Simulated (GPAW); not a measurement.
## CsBr (Fm-3m): G0W0 on several meshes in GPAW

Wanted: mesh dependence and cost of G0W0 for CsBr (Fm-3m).

Calculated with GPAW 26.7.0; LDA and many-body steps on it, plane waves.

### Step 1. The structure

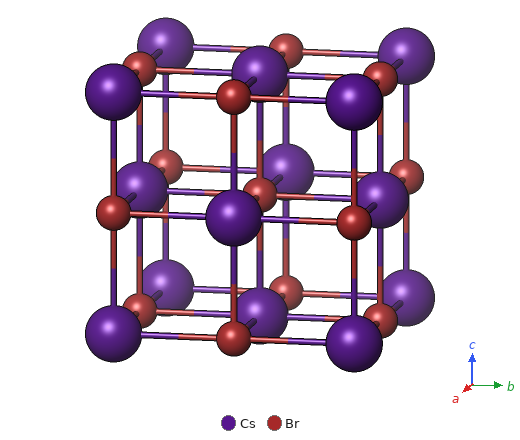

Start, viewed slightly off an axis; caesium purple, bromine red. This picture shows the conventional cell, with its axes. Some periodic images of atoms are drawn too.

Structure file:

```xyz
2
Lattice="0.0000 3.6610 3.6610 3.6610 0.0000 3.6610 3.6610 3.6610 0.0000" Properties=species:S:1:pos:R:3 pbc="T T T"
Cs    0.0000    0.0000    0.0000
Br    3.6610    3.6610    3.6610
```

The cell and positions are those that the Materials Project relaxed with its own functionals (PBE, PBE+U or r2SCAN), kept fixed. This is not the form that CsBr usually takes at ambient conditions. Spin-orbit coupling is left out unless a step names it.

### Step 2. Empty states on the mesh, 4×4×4 mesh, 340 bands

This step: GPAW 26.7.0; DFT, LDA, plane waves, PAW.

The sums over transitions need many empty states on a uniform mesh; this step solves for them.

run.py reads:

```python
import json
import numpy as np
from gpaw.mpi import world
from gpaw import GPAW

calc = GPAW('gs.gpw').fixed_density(kpts={'size': (4, 4, 4), 'gamma': True},
    parallel={'domain': 1, 'band': 1},
    txt='nscf.txt')
calc.diagonalize_full_hamiltonian(nbands=340)
calc.write('full.gpw', mode='all')
res = {}
kpts = calc.get_ibz_k_points()
res['kpts'] = kpts
res['eigenvalues'] = [calc.get_eigenvalues(kpt=k) for k in range(len(kpts))]
res['n_electrons'] = calc.get_number_of_electrons()

if world.rank == 0:
    with open('result.json', 'w') as f:
        json.dump(res, f, default=lambda x: x.tolist())
```

Run with:

```bash
> mpirun -n 4 gpaw python run.py
```

Numbers of over 12 decimals in the logs are rounded to 6 here.

What it wrote:

```text
Diagonalizing LCAO Hamiltonian
Converting LCAO to pw mode
convergence criteria:
- Maximum integral of absolute [eigenst]ate change: 4e-08 eV^2 / valence electron
maximum number of iterations: 100

SCF iterations
|iter     |     time |      energy | eigst |  dens |
|iter:   1|  |             | +1.43 |       |
|iter:   2|  |             | +0.18 |       |
|iter:   3|  |             | -0.45 |       |
[...]
|iter:  12|  |             | -6.98 |       |
|iter:  13|  |             | -7.40 |       |
|iter:  14|  |             | -7.82c|       |
SCF steps: 14
  __  _  _
 | _ |_)|_||  |
 |__||  | ||/\| - 26.7.0

Input parameters:
  mode=PW(ecut=450.000000),
  convergence={'density': 1e-06, 'bands': -3},
  gpts=array([27, 27, 27]),
  kpts=MonkhorstPack(size=(4, 4, 4), gamma=True),
  maxiter=100,
  nbands=15,
  occupations=Occupations(name='fermi-dirac', width=0.001, fixmagmom=False),
  parallel={'domain': 1, 'band': 1},
  xc=XC(name='LDA')
Matrix size: 2141x2141
# Writing to full.gpw (mode='all')
  [... matrices ...]

timing:  # [seconds]
  Total: 17.057  # ━━━━━━━━━━━━━━━━━━━━━━━━━━━━━━━━━━━━━━━━━━━━━━━━━━━━━━━━━━
```

The job ended after 21 s (4 MPI ranks of Arm Neoverse V2, shared host; peak memory 2.1 GiB; 83 s of CPU time).

This step gave:

```yaml
gap: 3.940 eV
k_of_the_valence_top: 0, 0, 0
k_of_the_conduction_bottom: 0, 0, 0
least_direct_gap: 3.940 eV
k_points_computed: 8
lowest_point_of_the_top_converged_band_above_the_valence_top: 126.6712 eV
```

On this mesh the gap is 3.940 eV.

### Step 3. 4×4×4

G0W0 replaces the xc potential by the self-energy, built once from these orbitals. Only a window of levels is corrected, while the sums run over the empty bands that the input names.

This step: G0W0 on LDA, plane waves, PAW.

run.py reads:

```python
import json
import numpy as np
from gpaw.mpi import world
from gpaw.response.g0w0 import G0W0

gw = G0W0('full.gpw',
    filename='gw',
    kpts=[0],
    bands=(6, 10),
    ecut=78,
    nbands=153,
    integrate_gamma='WS',
    ppa=True)
gw.calculate()
res = {mode: {k: v for k, v in r.items() if k != 'sigma_eskwn'}
       for mode, r in gw.all_results.items()}

if world.rank == 0:
    with open('result.json', 'w') as f:
        json.dump(res, f, default=lambda x: x.tolist())
```

Run with:

```bash
> mpirun -n 4 gpaw python run.py
```

What it wrote:

```text
Using integrator: PointIntegrator
FrequencyGridDescriptor(from 0.000+0.000j to 0.000+27.211j eV, 2 points)
Nonperiodic BCs:  [False False False]
Using integrator: PointIntegrator
FrequencyGridDescriptor(from 0.000+0.000j to 0.000+27.211j eV, 2 points)
Nonperiodic BCs:  [False False False]
  ___  _ _ _
 |   || | | |
 | | || | | |
 |__ ||_____|
 |___|

BZ k-points: Symmetries present (total): 48

  [... matrices ...]
64 k-points: 4 x 4 x 4 Monkhorst-Pack grid + [1/8,1/8,1/8]
8 k-points in the irreducible part of the Brillouin zone
       k-points in crystal coordinates                weights
   0:     0.00000000    0.00000000    0.00000000          1/64
   1:     0.25000000    0.25000000    0.00000000          6/64
   2:     0.25000000    0.25000000    0.25000000          8/64
   3:     0.50000000    0.25000000   -0.25000000          6/64
   4:     0.50000000    0.25000000    0.25000000         12/64
   5:     0.50000000    0.50000000    0.00000000          3/64
   6:     0.50000000    0.50000000    0.25000000         24/64
   7:     0.50000000    0.50000000    0.50000000          4/64

Distributing spins, k-points and bands (1 x 1 x 4) over 4 processes
Number of blocks: 1

Quasi particle states:
k-points (IBZ indices): [0]
Band range: (6, 10)
  [... matrices ...]
Computational parameters:
Plane wave cut-off: 78 eV
Number of bands: 153
Coulomb cutoff: None
Broadening: 0.1 eV

fxc modes: GW
Kernel: RPA
Using Godby-Needs plasmon-pole approximation:
  Fitting energy: i*E0, E0 = 1.000 Hartree
Summing all q:

Calculating screened Coulomb potential
No Coulomb truncation
FrequencyGridDescriptor(from 0.000+0.000j to 0.000+27.211j eV, 2 points)
Removing empty qpoint cache files...

Calculating chi0 body with:
    Ground state adapter containing:
    Number of spins: 1
    Number of kpoints: 64
    Number of irreducible kpoints: 8
    Number of completely occupied states: 8
    Number of partially occupied states: 8
    Occupied states memory: 2.402710 M / cpu

    Linear response parametrization:
    q_c: [0.0, 0.0, 0.0]
    Number of frequency points: 2
    Planewave cutoff: 78.0
    Number of bands: 153
    Number of planewaves: 169
    Broadening (eta): 1e-06
    comm.size: 4
    kncomm.size: 4
    blockcomm.size: 1

    Memory estimate of potentially large arrays:
        chi0_wGG: 0.871613 M / cpu
Integrating chi0 body.

Symmetries of q_c:
    Direct symmetries (Uq -> q): 48
    Indirect symmetries (TUq -> q): 0
In total 48 allowed symmetries.

  [... matrices ...]
8 groups of equivalent kpoints. 87.5% reduction.

Integral kind: response function
Integrating chi0 head and wings.

Symmetries of q_c:
    Direct symmetries (Uq -> q): 48
    Indirect symmetries (TUq -> q): 0
In total 48 allowed symmetries.

  [... matrices ...]
8 groups of equivalent kpoints. 87.5% reduction.

Integral kind: response function wings

Calculating chi0 body with:
    Ground state adapter containing:
    Number of spins: 1
    Number of kpoints: 64
    Number of irreducible kpoints: 8
    Number of completely occupied states: 8
    Number of partially occupied states: 8
    Occupied states memory: 2.402710 M / cpu

    Linear response parametrization:
[... the further q-points ...]

Results:
f:      Occupation numbers
eps:     KS-eigenvalues [eV]
vxc:     KS vxc [eV]
exx:     Exact exchange [eV]
sigma:   Self-energies [eV]
dsigma:  Self-energy derivatives
Z:       Renormalization factors
qp:      QP-energies [eV]

k-point 0 (0): (0.000, 0.000, 0.000)                GW
band       f     eps     vxc     exx   sigma  dsigma       Z      qp
                                                                   GW
   6   1.000   0.159 -15.461 -19.091   1.887  -0.241   0.806  -1.245
   7   1.000   0.159 -15.461 -19.091   1.887  -0.241   0.806  -1.245
   8   0.000   4.099  -7.834  -3.899  -2.744  -0.148   0.871   5.137
   9   0.000   6.425  -8.110  -3.720  -2.931  -0.156   0.865   7.687
```

The job ended after 37 s (4 MPI ranks; peak memory 1.3 GiB).

Numbers from this step:

* G0W0 gap on the points computed: 6.382 eV
* least direct G0W0 gap on the computed points: 6.382 eV
* Z at the valence top: 0.8060
* Z at the conduction bottom: 0.8710
* starting gap on the mesh: 3.940 eV
* k of the valence top: 0, 0, 0
* k of the conduction bottom: 0, 0, 0

The gap on the mesh goes from 3.94 eV to 6.38 eV, a correction of +2.44 eV.

### Step 4. Empty states on the mesh, 2×2×2 mesh, 163 bands

This step: DFT, LDA, plane waves, PAW.

run.py reads:

```python
import json
import numpy as np
from gpaw.mpi import world
from gpaw import GPAW

calc = GPAW('gs.gpw').fixed_density(kpts={'size': (2, 2, 2), 'gamma': True},
    parallel={'domain': 1, 'band': 1},
    txt='nscf.txt')
calc.diagonalize_full_hamiltonian(nbands=163)
calc.write('full.gpw', mode='all')
res = {}
kpts = calc.get_ibz_k_points()
res['kpts'] = kpts
res['eigenvalues'] = [calc.get_eigenvalues(kpt=k) for k in range(len(kpts))]
res['n_electrons'] = calc.get_number_of_electrons()

if world.rank == 0:
    with open('result.json', 'w') as f:
        json.dump(res, f, default=lambda x: x.tolist())
```

Run with:

```bash
> mpirun -n 3 gpaw python run.py
```

What it wrote:

```text
Diagonalizing LCAO Hamiltonian
Converting LCAO to pw mode
convergence criteria:
- Maximum integral of absolute [eigenst]ate change: 4e-08 eV^2 / valence electron
maximum number of iterations: 100

SCF iterations
|iter     |     time |      energy | eigst |  dens |
|iter:   1|  |             | +1.41 |       |
|iter:   2|  |             | +0.68 |       |
|iter:   3|  |             | +0.04 |       |
[...]
|iter:  14|  |             | -6.98 |       |
|iter:  15|  |             | -7.30 |       |
|iter:  16|  |             | -7.56c|       |
SCF steps: 16
  __  _  _
 | _ |_)|_||  |
 |__||  | ||/\| - 26.7.0

Input parameters:
  mode=PW(ecut=450.000000),
  convergence={'density': 1e-06, 'bands': -3},
  gpts=array([27, 27, 27]),
  kpts=MonkhorstPack(size=(2, 2, 2), gamma=True),
  maxiter=100,
  nbands=15,
  occupations=Occupations(name='fermi-dirac', width=0.001, fixmagmom=False),
  parallel={'domain': 1, 'band': 1},
  xc=XC(name='LDA')
Matrix size: 2109x2109
# Writing to full.gpw (mode='all')
  [... matrices ...]

timing:  # [seconds]
  Total: 7.874  # ━━━━━━━━━━━━━━━━━━━━━━━━━━━━━━━━━━━━━━━━━━━━━━━━━━━━━━━━━━━
```

Run time: 11 s. Hardware: 3 MPI ranks; peak memory 1.3 GiB; 33 s of CPU time.

Numbers from this step:

| Item | Value |
| --- | --- |
| gap | 3.940 eV |
| k of the valence top | 0, 0, 0 |
| k of the conduction bottom | 0, 0, 0 |
| least direct gap | 3.940 eV |
| k points computed | 3 |
| lowest point of the top converged band, above the valence top | 75.2269 eV |

On this mesh the gap is 3.940 eV.

### Step 5. 2×2×2

This step: G0W0 on LDA, plane waves, PAW.

run.py reads:

```python
import json
import numpy as np
from gpaw.mpi import world
from gpaw.response.g0w0 import G0W0

gw = G0W0('full.gpw',
    filename='gw',
    kpts=[0],
    bands=(6, 10),
    ecut=78,
    nbands=153,
    integrate_gamma='WS',
    ppa=True)
gw.calculate()
res = {mode: {k: v for k, v in r.items() if k != 'sigma_eskwn'}
       for mode, r in gw.all_results.items()}

if world.rank == 0:
    with open('result.json', 'w') as f:
        json.dump(res, f, default=lambda x: x.tolist())
```

Run with:

```bash
> mpirun -n 4 gpaw python run.py
```

What it wrote:

```text
Using integrator: PointIntegrator
FrequencyGridDescriptor(from 0.000+0.000j to 0.000+27.211j eV, 2 points)
Nonperiodic BCs:  [False False False]
Using integrator: PointIntegrator
FrequencyGridDescriptor(from 0.000+0.000j to 0.000+27.211j eV, 2 points)
Nonperiodic BCs:  [False False False]
  ___  _ _ _
 |   || | | |
 | | || | | |
 |__ ||_____|
 |___|

BZ k-points: Symmetries present (total): 48

  [... matrices ...]
8 k-points: 2 x 2 x 2 Monkhorst-Pack grid + [1/4,1/4,1/4]
3 k-points in the irreducible part of the Brillouin zone
       k-points in crystal coordinates                weights
   0:     0.00000000    0.00000000    0.00000000          1/8
   1:     0.50000000    0.50000000    0.00000000          3/8
   2:     0.50000000    0.50000000    0.50000000          4/8

Distributing spins, k-points and bands (1 x 1 x 4) over 4 processes
Number of blocks: 1

Quasi particle states:
k-points (IBZ indices): [0]
Band range: (6, 10)
  [... matrices ...]
Computational parameters:
Plane wave cut-off: 78 eV
Number of bands: 153
Coulomb cutoff: None
Broadening: 0.1 eV

fxc modes: GW
Kernel: RPA
Using Godby-Needs plasmon-pole approximation:
  Fitting energy: i*E0, E0 = 1.000 Hartree
Summing all q:

Calculating screened Coulomb potential
No Coulomb truncation
FrequencyGridDescriptor(from 0.000+0.000j to 0.000+27.211j eV, 2 points)
Removing empty qpoint cache files...

Calculating chi0 body with:
    Ground state adapter containing:
    Number of spins: 1
    Number of kpoints: 8
    Number of irreducible kpoints: 3
    Number of completely occupied states: 8
    Number of partially occupied states: 8
    Occupied states memory: 2.402710 M / cpu

    Linear response parametrization:
    q_c: [0.0, 0.0, 0.0]
    Number of frequency points: 2
    Planewave cutoff: 78.0
    Number of bands: 153
    Number of planewaves: 169
    Broadening (eta): 1e-06
    comm.size: 4
    kncomm.size: 4
    blockcomm.size: 1

    Memory estimate of potentially large arrays:
        chi0_wGG: 0.871613 M / cpu
Integrating chi0 body.

Symmetries of q_c:
    Direct symmetries (Uq -> q): 48
    Indirect symmetries (TUq -> q): 0
In total 48 allowed symmetries.

  [... matrices ...]
3 groups of equivalent kpoints. 62.5% reduction.

Integral kind: response function
Integrating chi0 head and wings.

Symmetries of q_c:
    Direct symmetries (Uq -> q): 48
    Indirect symmetries (TUq -> q): 0
In total 48 allowed symmetries.

  [... matrices ...]
3 groups of equivalent kpoints. 62.5% reduction.

Integral kind: response function wings

Calculating chi0 body with:
    Ground state adapter containing:
    Number of spins: 1
    Number of kpoints: 8
    Number of irreducible kpoints: 3
    Number of completely occupied states: 8
    Number of partially occupied states: 8
    Occupied states memory: 2.402710 M / cpu

    Linear response parametrization:
[... the further q-points ...]

Results:
f:      Occupation numbers
eps:     KS-eigenvalues [eV]
vxc:     KS vxc [eV]
exx:     Exact exchange [eV]
sigma:   Self-energies [eV]
dsigma:  Self-energy derivatives
Z:       Renormalization factors
qp:      QP-energies [eV]

k-point 0 (0): (0.000, 0.000, 0.000)                GW
band       f     eps     vxc     exx   sigma  dsigma       Z      qp
                                                                   GW
   6   1.000   0.159 -15.461 -19.186   1.954  -0.238   0.807  -1.271
   7   1.000   0.159 -15.461 -19.186   1.955  -0.238   0.807  -1.270
   8   0.000   4.099  -7.834  -3.782  -2.870  -0.155   0.866   5.123
   9   0.000   6.425  -8.110  -3.710  -2.993  -0.162   0.861   7.636
```

It took 7.1 s on 4 MPI ranks; peak memory 1.2 GiB; 28 s of CPU time.

Numbers from this step:

```yaml
g0w0_gap_on_the_points_computed: 6.393 eV
least_direct_g0w0_gap_on_the_computed_points: 6.393 eV
z_at_the_valence_top: 0.8075
z_at_the_conduction_bottom: 0.8660
starting_gap_on_the_mesh: 3.940 eV
k_of_the_valence_top: 0, 0, 0
k_of_the_conduction_bottom: 0, 0, 0
```

Against G0W0 in GPAW (4×4×4 mesh, 153 bands, screening to 78 eV, Godby-Needs plasmon pole), the gap moves by +0.011 eV.

### Step 6. The runs together

Times are wall times on 4 MPI ranks of Arm Neoverse V2, shared host, good to a factor of about two.

```
  run   mesh  bands  screening cutoff (eV)  DFT gap (eV)  gap on the mesh (eV)  direct (eV)   time
4×4×4  4×4×4    153                     78         3.940                 6.382        6.382   37 s
2×2×2  2×2×2    153                     78         3.940                 6.393        6.393  7.1 s
```

### Step 7. What came out

```json
{"4×4×4": "6.382 eV", "2×2×2": "6.393 eV", "known limits": "not at the basis limit; no spin-orbit coupling; coarse k mesh"}
```

**Reading.** 2×2×2: +0.011 eV against 4×4×4. Bands and cutoff are finite, so the gap is not at the basis limit. The miss can reach some tenths of an eV and take either sign; the mesh is an error of its own. These stock PAW sets were not made for GW; the filled d or f shell of Br lies in the frozen core, which bears on start and correction. In the G0W0 runs levels were corrected at 1 k point alone, so a gap called «on the mesh» is the least over those, and an edge elsewhere would be missed. The many-body steps are scalar-relativistic: spin-orbit coupling is not in them.

[Paths, hosts, dates, memory and timing lines, banners, echoed tables and standing remarks are left out of the program output.]

[Logs are printed without paths, hosts, clocks, repeated set-up lines and the standing remarks that a program may print on its own settings, such as how far it seeks lower states.]

[Runs of the session that timed out or met a known fault of the program may be left out.]

[Hosts, paths, dates, database ids (printed as entryN), source tags and the programs' standing remarks are cut or masked in the printed files.]
